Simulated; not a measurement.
# Run report: CH₅Si₂ (charge −1), single-point calculation

- system: CH₅Si₂, charge −1, SMILES [CH-]=[SiH][SiH3]
- method: RKS B3LYP-D4/def2-TZVPPD

The geometry is a minimum found at another level. The geometry comes from this level: PBE0-D4/def2-TZVPD.

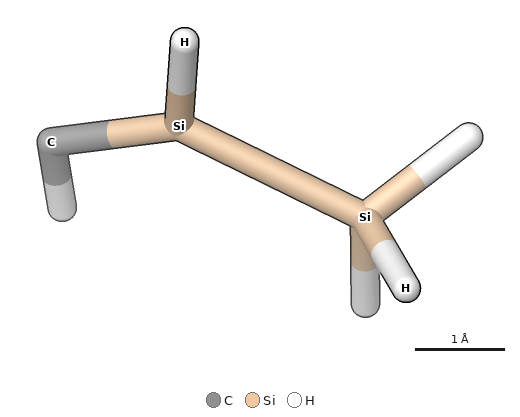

Fig. 1: The structure as given in the input (stick view, seen at a tilt). Bond lengths as drawn: C–H 1.10 Å, C–Si 1.72 Å, H–Si 1.50 to 1.51 Å and Si–Si 2.35 Å.

**Input**
```yaml
crystal:
  periodic: [false, false, false]
  atoms:
    - {symbol: C, position_ang: [-1.689123, 0.979278, -1.534983]}
    - {symbol: Si, position_ang: [-0.158348, 0.869453, -0.761522]}
    - {symbol: Si, position_ang: [0.674274, -0.654567, 0.822209]}
    - {symbol: H, position_ang: [-2.374031, 0.179040, -1.205814]}
    - {symbol: H, position_ang: [0.934705, 1.856316, -1.056336]}
    - {symbol: H, position_ang: [1.103560, -0.085561, 2.151319]}
    - {symbol: H, position_ang: [1.875786, -1.469300, 0.413435]}
    - {symbol: H, position_ang: [-0.366823, -1.674658, 1.171702]}
basis:
  gaussian: {orbitals: "def2-TZVPPD.json"}
total_charge: -1
hamiltonian: {xc: {name: B3LYP}, dispersion: d4}
```

Run as:
```bash
dft run in.yaml --threads 2 --pin off --events-out ev --progress --plain --max-ram 4352MiB
```

**The program's output**
```
Functional definition: B3LYP
  name "B3LYP"
  cite "Stephens, Devlin, Chabalowski & Frisch, J. Phys. Chem. 98, 11623 (1994) doi:10.1021/j100096a001"
  cite "Becke, Phys. Rev. A 38, 3098 (1988) doi:10.1103/PhysRevA.38.3098"
  cite "Lee, Yang & Parr, Phys. Rev. B 37, 785 (1988) doi:10.1103/PhysRevB.37.785"
  cite "Vosko, Wilk & Nusair, Can. J. Phys. 58, 1200 (1980) doi:10.1139/p80-159"
  parameter a0 = 0.2
  parameter ax = 0.72
  parameter ac = 0.81
  exchange = (1 - a0 - ax)*slater_x + ax*b88_x + a0*exact_x
  correlation = (1 - ac)*vwn_rpa_c + ac*lyp_c
1099 factors; their error is unknown
mean field evaluation 1: about -16864.2048 eV, gradient 5.7e1 eV
mean field evaluation 2: about -16785.7425 eV, gradient 1.2e2 eV
mean field evaluation 4: about -16873.4195 eV, gradient 9.2e0 eV
mean field evaluation 8: about -16873.6722 eV, gradient 9.2e-2 eV
mean field evaluation 16: about -16873.6876 eV, gradient 4.0e-5 eV
mean field -16873.68763883 eV, -620.0965833306 hartree, gradient 4.0e-5 eV, S^2 0.000000; 0 other end points of the search recorded, 0 dependent functions left out
reference -16873.68794612 eV, -620.0965946235 hartree; 20, 20 occupied and 198, 198 virtual orbitals, 1099 factors
Total energy: -16874.02157863 eV, -620.1088553920 hartree
```

**Summary**

| quantity | value |
| --- | --- |
| outcome | converged |
| total energy | −16874.0216 eV |
| mean-field energy | −16873.6879 eV |
| dispersion energy | −0.3336 eV |
| SCF solution under orbital rotations | stable |
| hardware | 2 threads of Arm Neoverse V1, 23 GiB of memory available, shared host |
| wall time | 3.5 s (CPU time 6.7 s) |
| peak memory | 0.36 GiB |
